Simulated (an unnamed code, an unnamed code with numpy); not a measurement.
# Electron–phonon renormalisation of the gap of GaAs, part 3 of 5

Aim: by how much do lattice vibrations shift the gap of GaAs at 0 K and on heating? The cell was relaxed beforehand at this level; its volume lies 2.7 % under that of the starting entry.

unnamed code; DFT LDA, scalar-relativistic, plane waves, PAW.

So far, gap on the ground-state mesh (eV): step 2 (tight relaxation) 0.487; step 3 (curvature at the band edges) 0.487. Also highest frequency on the path or at a solved wavevector (cm⁻¹): step 5 (phonons, q mesh 2×2×2) 285.

### 7. Thermal line, sign 1

All modes are displaced at once by their r.m.s. amplitudes at 0 K with random signs.

Contents of input.yaml:

```yaml
crystal:
  lattice:
    - [0.0, 5.6031512548, 5.6031512548]
    - [5.6031512548, 0.0, 5.6031512548]
    - [5.6031512548, 5.6031512548, 0.0]
  atoms:
    - { symbol: Ga, position: [0.0034628017, -0.0054422751, 0.0039303486] }
    - { symbol: Ga, position: [0.491328421, -0.0002442314, -0.0013762646] }
    - { symbol: Ga, position: [-0.0036927283, 0.508669915, -0.00331746] }
    - { symbol: Ga, position: [0.5034276702, 0.5139619287, -0.009025788] }
    - { symbol: Ga, position: [0.0055866977, -0.0072312998, 0.5023064253] }
    - { symbol: Ga, position: [0.5007750186, -0.0079095967, 0.4904534944] }
    - { symbol: Ga, position: [0.0020015923, 0.4947746321, 0.5041936274] }
    - { symbol: Ga, position: [0.5054863654, 0.4938201569, 0.5036195798] }
    - { symbol: As, position: [0.3814206917, 0.3698025127, 0.3685460283] }
    - { symbol: As, position: [0.8840735995, 0.3728350659, 0.370680674] }
    - { symbol: As, position: [0.3649428608, 0.8698747942, 0.3759171714] }
    - { symbol: As, position: [0.8671990111, 0.8748279728, 0.3884706174] }
    - { symbol: As, position: [0.3711893175, 0.3823211357, 0.8764833238] }
    - { symbol: As, position: [0.875801527, 0.3768327671, 0.8769865645] }
    - { symbol: As, position: [0.3693067514, 0.883600189, 0.8769726295] }
    - { symbol: As, position: [0.8782715778, 0.8788401631, 0.8745195537] }
kpoints:
  mp_grid: { grid: [3, 3, 3] }
hamiltonian:
  xc: lda
scf:
  occupations: { method: gaussian, width: 0.01 }
  n_extra_bands: 8
output:
  stress: true
  eigenvalues: true
  eigenstates: { kpoints: [[0.0, 0.0, 0.0], [0.0, 0.0, 0.0]] }
```

Command:

```console
> dft run input.yaml --threads 16 --pin off --max-ram 61440MiB --backend cuda --events-out ev --progress --plain --runs-dir out
```

Numbers of over 12 decimals in the logs are rounded to 6 here.

The log of the run:

```text
[...]
GPU FFT provider: cuFFT
GPU libraries: cuBLAS 13.8.1, cuFFT 12.4.0, cuSOLVER 12.3.2
[...]
Crystal: 16 atoms, lattice volume = 351.825 Å³
Basis set: ecut = 420 eV, 6855 PW (Γ)
Bands: 120, of which v1, the nominal top of the filled ones, is band 112 counted from 1 (111 counted from 0)
Symmetry: 1 space group operations
[...]
k-points: 14 of 27 (time reversal used)
[...]
GPU buffer pool allocated for 157464 grid points (all kernels)
[...]
SCF iter   1: F=—  HF=-67849.907834 eV  |F-HF|=—  |Δ(HF+E_count)|=         —  Δρ=4.91e-3  dr2=4.36e-2  ethr=1.77e-3  ⟨swp⟩=6.1  Hψ=6008  notcnv=0
[...]
SCF iter   8: F=-67849.895026 eV  HF=-67849.895027 eV  |F-HF|=3.18e-8  |Δ(HF+E_count)|=   1.44e-8  Δρ=1.99e-6  dr2=1.02e-8  ethr=3.51e-11  ⟨swp⟩=4.5  Hψ=6435  notcnv=0
SCF 1 converged in 8 iterations: F = -67849.895026 eV  dr2 = 1.02e-8
[...]
SCF converged after 8 iterations
Free energy (F): -67849.895026 eV
[...]
Internal energy: -67849.895026 eV  (E = F + TS)
E sigma→0 (E₀):  -67849.895026 eV
Fermi energy:    8.519247 eV
[...]
--- Stress (GPa, compression-positive) ---
        0.106424       0.013490      -0.000298
        0.013490       0.180513       0.768623
       -0.000298       0.768623       0.117899
  P = ⅓ Tr σ = 0.1349 GPa (1.349 kbar)
--- Band table (eV; the first three rows and the last of 14) ---
  k-point 0: bands = [... 108 lower, 7.2048, 8.2006, 8.2500, 8.3260, 8.7125, 9.1020, 9.1338, 9.1672, ... 4 higher]
  k-point 1: bands = [... 108 lower, 7.2453, 7.3392, 7.8137, 7.8969, 9.3309, 9.7564, 9.9021, 9.9326, ... 4 higher]
  k-point 2: bands = [... 108 lower, 7.1794, 7.3383, 7.8480, 7.8945, 9.3148, 9.8033, 9.8351, 9.9347, ... 4 higher]
  k-point 13: bands = [... 108 lower, 6.3940, 6.6199, 6.7200, 7.7815, 10.4142, 10.6898, 10.7337, 10.8306, ... 4 higher]
```

Elapsed: 1.7 s, on 1 × NVIDIA GB200 with 16 threads of Arm Neoverse V2, shared host; peak memory 1.3 GiB; 5.1 s of CPU time.

This step gave:

- free energy: -67849.8950 eV
- pressure: 0.1349 GPa
- energy per atom: -4240.6184 eV

From the run's Fermi level; bands 1 to 112 are filled. Levels at the listed points:

| k1 | k2 | k3 | band 110 (eV) | band 111 (eV) | band 112 (eV) | band 113 (eV) | band 114 (eV) | band 115 (eV) |
| --- | --- | --- | --- | --- | --- | --- | --- | --- |
| 0 | 0 | 0 | -0.3187 | -0.2692 | -0.1932 | 0.1932 | 0.5828 | 0.6146 |
| 0 | 0 | 0 | -0.3187 | -0.2692 | -0.1932 | 0.1932 | 0.5828 | 0.6146 |

The run ends at a pressure of 0.13 GPa.

### 8. Displaced supercell, sign -1

The mirror configuration, which cancels the odd orders.

Contents of input.yaml:

```yaml
crystal:
  lattice:
    - [0.0, 5.6031512548, 5.6031512548]
    - [5.6031512548, 0.0, 5.6031512548]
    - [5.6031512548, 5.6031512548, 0.0]
  atoms:
    - { symbol: Ga, position: [-0.0034628017, 0.0054422751, -0.0039303486] }
    - { symbol: Ga, position: [0.508671579, 0.0002442314, 0.0013762646] }
    - { symbol: Ga, position: [0.0036927283, 0.491330085, 0.00331746] }
    - { symbol: Ga, position: [0.4965723298, 0.4860380713, 0.009025788] }
    - { symbol: Ga, position: [-0.0055866977, 0.0072312998, 0.4976935747] }
    - { symbol: Ga, position: [0.4992249814, 0.0079095967, 0.5095465056] }
    - { symbol: Ga, position: [-0.0020015923, 0.5052253679, 0.4958063726] }
    - { symbol: Ga, position: [0.4945136346, 0.5061798431, 0.4963804202] }
    - { symbol: As, position: [0.3685793083, 0.3801974873, 0.3814539717] }
    - { symbol: As, position: [0.8659264005, 0.3771649341, 0.379319326] }
    - { symbol: As, position: [0.3850571392, 0.8801252058, 0.3740828286] }
    - { symbol: As, position: [0.8828009889, 0.8751720272, 0.3615293826] }
    - { symbol: As, position: [0.3788106825, 0.3676788643, 0.8735166762] }
    - { symbol: As, position: [0.874198473, 0.3731672329, 0.8730134355] }
    - { symbol: As, position: [0.3806932486, 0.866399811, 0.8730273705] }
    - { symbol: As, position: [0.8717284222, 0.8711598369, 0.8754804463] }
kpoints:
  mp_grid: { grid: [3, 3, 3] }
hamiltonian:
  xc: lda
scf:
  occupations: { method: gaussian, width: 0.01 }
  n_extra_bands: 8
output:
  stress: true
  eigenvalues: true
  eigenstates: { kpoints: [[0.0, 0.0, 0.0], [0.0, 0.0, 0.0]] }
```

The log of the run:

```text
[...]
GPU FFT provider: cuFFT
GPU libraries: cuBLAS 13.8.1, cuFFT 12.4.0, cuSOLVER 12.3.2
[...]
Crystal: 16 atoms, lattice volume = 351.825 Å³
Basis set: ecut = 420 eV, 6855 PW (Γ)
Bands: 120, of which v1, the nominal top of the filled ones, is band 112 counted from 1 (111 counted from 0)
Symmetry: 1 space group operations
[...]
k-point 0: bands = [... 108 lower, 7.2250, 8.1706, 8.2511, 8.3566, 8.7109, 9.0943, 9.1432, 9.1621, ... 4 higher]
  k-point 1: bands = [... 108 lower, 7.2439, 7.3731, 7.8299, 7.9514, 9.3944, 9.8258, 9.9223, 9.9621, ... 4 higher]
  k-point 2: bands = [... 108 lower, 7.2502, 7.3044, 7.8294, 7.9835, 9.3795, 9.8524, 9.9115, 9.9660, ... 4 higher]
  k-point 13: bands = [... 108 lower, 6.4660, 6.5247, 6.6341, 7.6383, 10.2829, 10.6001, 10.6420, 10.7901, ... 4 higher]
[key lines of the parts left out:]
SCF converged after 8 iterations
Free energy (F): -67849.902316 eV
Fermi energy:    8.533724 eV
P = ⅓ Tr σ = 0.1263 GPa (1.263 kbar)
```

It took 3.7 s on 1 × NVIDIA GB200 with 16 threads; peak memory 1.2 GiB; 5.1 s of CPU time.

This step gave:

```
free energy     : -67849.9023 eV
pressure        : 0.1263 GPa
energy per atom : -4240.6189 eV
```

From the run's Fermi level; bands 1 to 112 are filled. Levels at the listed points:

```csv
k1,k2,k3,band 110 (eV),band 111 (eV),band 112 (eV),band 113 (eV),band 114 (eV),band 115 (eV)
0,0,0,-0.3631,-0.2827,-0.1771,0.1771,0.5606,0.6095
0,0,0,-0.3631,-0.2827,-0.1771,0.1771,0.5606,0.6095
```

The run ends at a pressure of 0.13 GPa.

### 9. The gap's renormalisation, supercell 2×2×2, supercell k mesh 3×3×3

Each thermal configuration displaces all atoms of the supercell along all modes at once, with r.m.s. amplitudes and random signs, and is paired with its mirror image. A pair's edges are averaged and taken against the cell at rest. The pairs give the spread. Only the first pair of displaced runs is shown.

This step: DFT LDA, scalar-relativistic, plane waves, PAW (unnamed code with numpy post-processing).

This step gave:

```yaml
gap_at_rest: 0.4826 eV
modes_left_out: 0
atoms: 16
zero_point_renormalisation: -27.1 meV
froehlich_term_left_out: -4.7 meV at 0 K: isotropic Froehlich term of the waves longer than the supercell, not in the shifts above
```

Fixed cell; edges from the mean electrostatic potential; means over the degenerate sets; no Froehlich term for waves longer than the supercell; rows above 0 K are left out, by a rule for cells under 30 atoms. Renormalisation, by row:

```csv
T (K),pairs of lines,gap shift (meV),standard error (meV),valence edge (meV),conduction edge (meV),potential energy (meV/atom),harmonic value (meV/atom),pressure change (GPa)
0,6,-27.1,3.2,8.2,-18.9,16.4,16.44,0.17
```

### 10. Phonons, q mesh 3×3×3

This step: DFT LDA, scalar-relativistic, plane waves, PAW (unnamed code).

System of this step: GaAs. It takes space group F-43m (No. 216, cubic). Conventional cell: a = 5.603 Å, b = 5.603 Å, c = 5.603 Å, α = 90.00°, β = 90.00°, γ = 90.00°. Ga has 4 As at 2.43 Å nearest. As has 4 Ga at 2.43 Å nearest. Farther neighbours are not listed.

Contents of input.yaml:

```yaml
crystal:
  lattice:
    - [0.0, 2.8015756274, 2.8015756274]
    - [2.8015756274, 0.0, 2.8015756274]
    - [2.8015756274, 2.8015756274, 0.0]
  atoms:
    - { symbol: Ga, position: [0.0, 0.0, 0.0] }
    - { symbol: As, position: [0.75, 0.75, 0.75] }
kpoints:
  mp_grid: { grid: [12, 12, 12] }
hamiltonian:
  xc: lda
scf:
  occupations: { method: fixed }
output:
  eigenvalues: true
phonons:
  method: dfpt
  qmesh: [3, 3, 3]
  temperatures: { t_max: 1000, t_step: 50 }
  qpath:
    path:
      - [[0.0, 0.0, 0.0], [0.5, 0.0, 0.5], [0.5, 0.25, 0.75], [0.375, 0.375, 0.75], [0.0, 0.0, 0.0], [0.5, 0.5, 0.5], [0.625, 0.25, 0.625], [0.5, 0.25, 0.75], [0.5, 0.5, 0.5], [0.375, 0.375, 0.75]]
      - [[0.625, 0.25, 0.625], [0.5, 0.0, 0.5]]
    npoints: 10
```

The log of the run:

```text
[...]
Crystal: 2 atoms, lattice volume = 43.978 Å³
Basis set: ecut = 420 eV, 869 PW (Γ), exchange–correlation on 54×54×54 points (8 copies of the dense FFT grid, shifted against one another)
Bands: 18, of which v1, the nominal top of the filled ones, is band 14 counted from 1 (13 counted from 0)
Symmetry: 24 space group operations
k-points: 72 of 1728 (time reversal used)
[...]
ω (cm⁻¹)  modes    IR ((D/Å)²/amu)
[...]
optical modes at Γ + LO–TO along q̂ = [0.0000, 1.0000, 0.0000]:
      ω (cm⁻¹)  modes    IR ((D/Å)²/amu)
        268.71      2             5.4298
        285.67      1             2.7149
  optical modes at Γ + LO–TO along q̂ = [0.0000, 0.0000, 1.0000]:
      ω (cm⁻¹)  modes    IR ((D/Å)²/amu)
        268.71      2             5.4298
        285.67      1             2.7149
--- Phonons (arbitrary-q DFPT): 4 irreducible q on the 3×3×3 mesh ---
[...]
interpolated dispersion: 103 rows × 6 modes
[...]
[key lines of the parts left out:]
SCF converged after 9 iterations
```

Wall time 17 s (1 × NVIDIA GB200 with 16 threads); peak memory 2.4 GiB.

LO-TO term included. The phonon branches at the labelled points (cm⁻¹):

```
    point  branch 1  branch 2  branch 3  branch 4  branch 5  branch 6
        Γ         0         0         0       269       269       286
        X        69        69       223       233       250       250
        W        92        96       201       209       258       261
        K        76       102       201       216       252       266
        Γ         0         0         0       269       269       286
        L        59        59       206       234       260       260
        U        76       102       201       216       252       266
        W        92        96       201       209       258       261
        L        59        59       206       234       260       260
        K        76       102       201       216       252       266
jump to U        76       102       201       216       252       266
        X        69        69       223       233       250       250
```

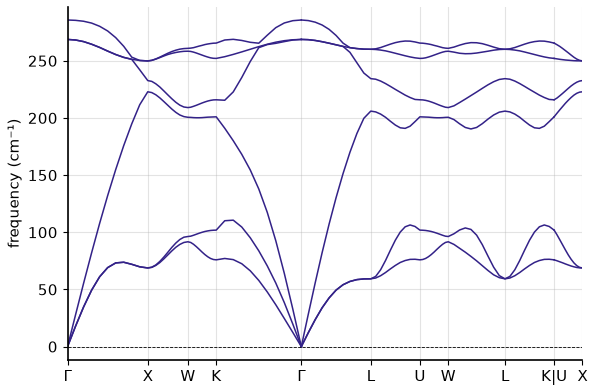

Phonon branches along the path.

The highest branch reaches 286 cm⁻¹ on this path, at Γ. No branch goes imaginary on this path.

### 11. Reference at rest, 54 atoms

System of this step: GaAs. The cell holds 54 atoms: 27 Ga and 27 As. Cell: a = 11.886 Å, b = 11.886 Å, c = 11.886 Å, α = 60.0°, β = 60.0°, γ = 60.0°. It derives from GaAs, repeated 3×3×3.

Contents of input.yaml:

```yaml
crystal:
  lattice:
    - [0.0, 8.4047268822, 8.4047268822]
    - [8.4047268822, 0.0, 8.4047268822]
    - [8.4047268822, 8.4047268822, 0.0]
  atoms:
    - { symbol: Ga, position: [0.0, 0.0, 0.0] }
    - { symbol: Ga, position: [0.3333333333, 0.0, 0.0] }
    - { symbol: Ga, position: [0.6666666667, 0.0, 0.0] }
    - { symbol: Ga, position: [0.0, 0.3333333333, 0.0] }
    - { symbol: Ga, position: [0.3333333333, 0.3333333333, 0.0] }
    - { symbol: Ga, position: [0.6666666667, 0.3333333333, 0.0] }
    - { symbol: Ga, position: [0.0, 0.6666666667, 0.0] }
    - { symbol: Ga, position: [0.3333333333, 0.6666666667, 0.0] }
    - { symbol: Ga, position: [0.6666666667, 0.6666666667, 0.0] }
    - { symbol: Ga, position: [0.0, 0.0, 0.3333333333] }
    - { symbol: Ga, position: [0.3333333333, 0.0, 0.3333333333] }
    - { symbol: Ga, position: [0.6666666667, 0.0, 0.3333333333] }
    - { symbol: Ga, position: [0.0, 0.3333333333, 0.3333333333] }
    - { symbol: Ga, position: [0.3333333333, 0.3333333333, 0.3333333333] }
    - { symbol: Ga, position: [0.6666666667, 0.3333333333, 0.3333333333] }
    - { symbol: Ga, position: [0.0, 0.6666666667, 0.3333333333] }
    - { symbol: Ga, position: [0.3333333333, 0.6666666667, 0.3333333333] }
    - { symbol: Ga, position: [0.6666666667, 0.6666666667, 0.3333333333] }
    - { symbol: Ga, position: [0.0, 0.0, 0.6666666667] }
    - { symbol: Ga, position: [0.3333333333, 0.0, 0.6666666667] }
    - { symbol: Ga, position: [0.6666666667, 0.0, 0.6666666667] }
    - { symbol: Ga, position: [0.0, 0.3333333333, 0.6666666667] }
    - { symbol: Ga, position: [0.3333333333, 0.3333333333, 0.6666666667] }
    - { symbol: Ga, position: [0.6666666667, 0.3333333333, 0.6666666667] }
    - { symbol: Ga, position: [0.0, 0.6666666667, 0.6666666667] }
    - { symbol: Ga, position: [0.3333333333, 0.6666666667, 0.6666666667] }
    - { symbol: Ga, position: [0.6666666667, 0.6666666667, 0.6666666667] }
    - { symbol: As, position: [0.25, 0.25, 0.25] }
    - { symbol: As, position: [0.5833333333, 0.25, 0.25] }
    - { symbol: As, position: [0.9166666667, 0.25, 0.25] }
    - { symbol: As, position: [0.25, 0.5833333333, 0.25] }
    - { symbol: As, position: [0.5833333333, 0.5833333333, 0.25] }
    - { symbol: As, position: [0.9166666667, 0.5833333333, 0.25] }
    - { symbol: As, position: [0.25, 0.9166666667, 0.25] }
    - { symbol: As, position: [0.5833333333, 0.9166666667, 0.25] }
    - { symbol: As, position: [0.9166666667, 0.9166666667, 0.25] }
    - { symbol: As, position: [0.25, 0.25, 0.5833333333] }
    - { symbol: As, position: [0.5833333333, 0.25, 0.5833333333] }
    - { symbol: As, position: [0.9166666667, 0.25, 0.5833333333] }
    - { symbol: As, position: [0.25, 0.5833333333, 0.5833333333] }
    - { symbol: As, position: [0.5833333333, 0.5833333333, 0.5833333333] }
    - { symbol: As, position: [0.9166666667, 0.5833333333, 0.5833333333] }
    - { symbol: As, position: [0.25, 0.9166666667, 0.5833333333] }
    - { symbol: As, position: [0.5833333333, 0.9166666667, 0.5833333333] }
    - { symbol: As, position: [0.9166666667, 0.9166666667, 0.5833333333] }
    - { symbol: As, position: [0.25, 0.25, 0.9166666667] }
    - { symbol: As, position: [0.5833333333, 0.25, 0.9166666667] }
    - { symbol: As, position: [0.9166666667, 0.25, 0.9166666667] }
    - { symbol: As, position: [0.25, 0.5833333333, 0.9166666667] }
    - { symbol: As, position: [0.5833333333, 0.5833333333, 0.9166666667] }
    - { symbol: As, position: [0.9166666667, 0.5833333333, 0.9166666667] }
    - { symbol: As, position: [0.25, 0.9166666667, 0.9166666667] }
    - { symbol: As, position: [0.5833333333, 0.9166666667, 0.9166666667] }
    - { symbol: As, position: [0.9166666667, 0.9166666667, 0.9166666667] }
kpoints:
  mp_grid: { grid: [2, 2, 2] }
hamiltonian:
  xc: lda
scf:
  occupations: { method: gaussian, width: 0.01 }
  n_extra_bands: 13
output:
  stress: true
  eigenvalues: true
  eigenstates: { kpoints: [[0.0, 0.0, 0.0], [0.0, 0.0, 0.0]] }
```

The log of the run:

```text
[...]
Crystal: 54 atoms, lattice volume = 1187.410 Å³
Basis set: ecut = 420 eV, 23289 PW (Γ)
Bands: 391, of which v1, the nominal top of the filled ones, is band 378 counted from 1 (377 counted from 0)
Symmetry: 648 space group operations
[...]
k-points: 3 of 8
[...]
SCF iter   1: F=—  HF=-228994.371319 eV  |F-HF|=—  |Δ(HF+E_count)|=         —  Δρ=4.78e-3  dr2=1.49e-1  ethr=1.77e-3  ⟨swp⟩=6.0  Hψ=4080  notcnv=0  defer=4
[...]
SCF iter   8: F=-228994.293537 eV  HF=-228994.293537 eV  |F-HF|=2.21e-9  |Δ(HF+E_count)|=   3.30e-7  Δρ=1.99e-6  dr2=3.24e-8  ethr=1.32e-11  ⟨swp⟩=8.0  Hψ=5041  notcnv=0
SCF 1 converged in 8 iterations: F = -228994.293537 eV  dr2 = 3.24e-8
[...]
SCF converged after 8 iterations
Free energy (F): -228994.293537 eV
[...]
Internal energy: -228994.293537 eV  (E = F + TS)
E sigma→0 (E₀):  -228994.293537 eV
Fermi energy:    8.491594 eV
[...]
```

Run time: 4 s. Hardware: 1 × NVIDIA GB200 with 16 threads; peak memory 1.5 GiB; 5 s of CPU time.

The run ends at a pressure of -0.04 GPa.

### 12. The gap's renormalisation, supercell 3×3×3, supercell k mesh 2×2×2

This step: DFT LDA, scalar-relativistic, plane waves, PAW (unnamed code with numpy post-processing).

### 13. Phonons, q mesh 4×4×4

This step: DFT LDA, scalar-relativistic, plane waves, PAW (unnamed code).

System of this step: GaAs. The structure is cubic, space group F-43m (No. 216). Conventional cell: a = 5.603 Å, b = 5.603 Å, c = 5.603 Å, α = 90.00°, β = 90.00°, γ = 90.00°. Ga has 4 As at 2.43 Å nearest. As has 4 Ga at 2.43 Å nearest. Farther neighbours are not listed.

Contents of input.yaml:

```yaml
crystal:
  lattice:
    - [0.0, 2.8015756274, 2.8015756274]
    - [2.8015756274, 0.0, 2.8015756274]
    - [2.8015756274, 2.8015756274, 0.0]
  atoms:
    - { symbol: Ga, position: [0.0, 0.0, 0.0] }
    - { symbol: As, position: [0.75, 0.75, 0.75] }
kpoints:
  mp_grid: { grid: [12, 12, 12] }
hamiltonian:
  xc: lda
scf:
  occupations: { method: fixed }
output:
  eigenvalues: true
phonons:
  method: dfpt
  qmesh: [4, 4, 4]
  temperatures: { t_max: 1000, t_step: 50 }
  qpath:
    path:
      - [[0.0, 0.0, 0.0], [0.5, 0.0, 0.5], [0.5, 0.25, 0.75], [0.375, 0.375, 0.75], [0.0, 0.0, 0.0], [0.5, 0.5, 0.5], [0.625, 0.25, 0.625], [0.5, 0.25, 0.75], [0.5, 0.5, 0.5], [0.375, 0.375, 0.75]]
      - [[0.625, 0.25, 0.625], [0.5, 0.0, 0.5]]
    npoints: 10
```

The log of the run:

```text
[...]
Crystal: 2 atoms, lattice volume = 43.978 Å³
Basis set: ecut = 420 eV, 869 PW (Γ), exchange–correlation on 54×54×54 points (8 copies of the dense FFT grid, shifted against one another)
Bands: 18, of which v1, the nominal top of the filled ones, is band 14 counted from 1 (13 counted from 0)
Symmetry: 24 space group operations
k-points: 72 of 1728 (time reversal used)
[...]
ω (cm⁻¹)  modes    IR ((D/Å)²/amu)
[...]
optical modes at Γ + LO–TO along q̂ = [0.0000, 1.0000, 0.0000]:
      ω (cm⁻¹)  modes    IR ((D/Å)²/amu)
        268.71      2             5.4298
        285.67      1             2.7149
  optical modes at Γ + LO–TO along q̂ = [0.0000, 0.0000, 1.0000]:
      ω (cm⁻¹)  modes    IR ((D/Å)²/amu)
        268.71      2             5.4298
        285.67      1             2.7149
--- Phonons (arbitrary-q DFPT): 8 irreducible q on the 4×4×4 mesh ---
[...]
interpolated dispersion: 103 rows × 6 modes
[...]
[key lines of the parts left out:]
SCF converged after 9 iterations
```

It took 14 s on 1 × NVIDIA GB200 with 16 threads; peak memory 2.6 GiB.

LO-TO term included. Phonon branches along the path, in cm⁻¹:

```
    point  branch 1  branch 2  branch 3  branch 4  branch 5  branch 6
        Γ         0         0         0       269       269       286
        X        75        75       221       236       254       254
        W        97       108       197       203       254       265
        K        81       102       200       214       253       266
        Γ         0         0         0       269       269       286
        L        59        59       206       237       262       262
        U        81       102       200       214       253       266
        W        97       108       197       203       254       265
        L        59        59       206       237       262       262
        K        81       102       200       214       253       266
jump to U        81       102       200       214       253       266
        X        75        75       221       236       254       254
```

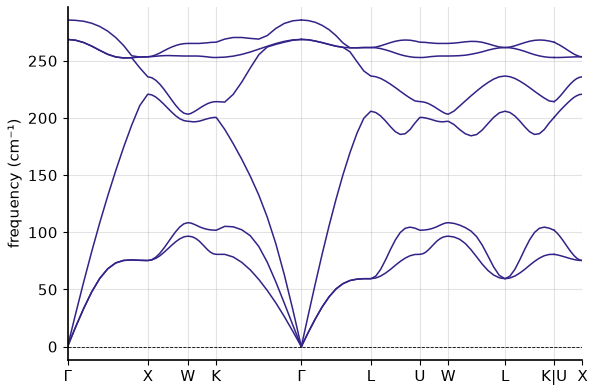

Phonon branches along the path.

The highest branch reaches 286 cm⁻¹ on this path, at Γ. No branch goes imaginary on this path.

(Continued in part 4 of 5.)

[Launcher and loader lines and one remark on files are left out of these logs.]

[Logs are printed without paths, hosts, clocks, repeated set-up lines and the standing remarks that a program may print on its own settings, such as how far it seeks lower states.]

[Hosts, paths, dates, database ids (printed as entryN), source tags and the programs' standing remarks are cut or masked in the printed files.]
